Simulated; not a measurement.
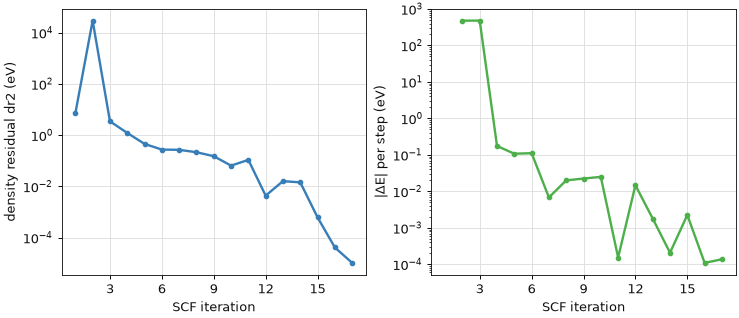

The plot shows the SCF iterations of a calculation: density residual dr2, step-to-step change of the Harris–Foulkes energy. The starting density is a sum of atomic densities corrected by a trained network.

W (slab, 8 atoms in the cell), run with an electronic-structure code.

```
crystal:
  lattice:
    - [5.6540138486, 0.0, 0.0]
    - [0.0, 2.8270069243, 0.0]
    - [0.0, 0.0, 20.9969872999]
  atoms:
    - { symbol: W, position: [0.25, 0.5, 0.3571941009] }
    - { symbol: W, position: [0.75, 0.5, 0.3571941009] }
    - { symbol: W, position: [0.5, 0.0, 0.4523980336] }
    - { symbol: W, position: [0.0, 0.0, 0.4523980336] }
    - { symbol: W, position: [0.7498540136, 0.4988515761, 0.5495691903] }
    - { symbol: W, position: [0.249969429, 0.4990084474, 0.5495081769] }
    - { symbol: W, position: [0.000137376, -0.1766979511, 0.6404163538] }
    - { symbol: W, position: [0.4997661475, 0.1755999463, 0.640549461] }
basis:
  ecutwfc: 420
kpoints:
  mp_grid: { grid: [6, 12, 1] }
hamiltonian:
  xc: pbesol
scf:
  occupations: { method: methfessel_paxton, width: 5.0 }
  max_iter: 50
output:
  forces: true
  eigenvalues: true
efield:
  axis: 3
  dipole_correction: true
  ramp_width: 0.04
```

Run as:
```bash
dft run input.yaml --threads 4 --pin off --max-ram 10240MiB --backend cpu --events-out ev --progress --plain --runs-dir out
```

Question: How did this run end?

Answer: It was still iterating, at step 17, when the time limit ended it. The residual first shoots up to about 3 × 10⁴ at step 2. It is still falling at the last step (down to 10⁻⁵). From the first spectrum the program read the system as a metal and chose the LDOS preconditioner.

Question: What is the residual at the start and at the end?

Answer: It starts near 7 and ends near 10⁻⁵ eV.

Question: Why did it fail, and what helps?

Answer: The input holds a fault, a smearing of electronvolts: scf.occupations set to {"method": "Methfessel-Paxton", "width": 5.0} (from {"method": "gaussian", "width": 0.1}). The plot doesn't show it to be the cause; the time allowed was short.

The run behind this (8 atoms in its input) was stopped at its time limit after 3 min of wall time on 4 threads of Intel Xeon at 2.5 GHz (Skylake/Cascade Lake), with a peak memory of 2.6 GiB. The host was shared, and the program was a development build.
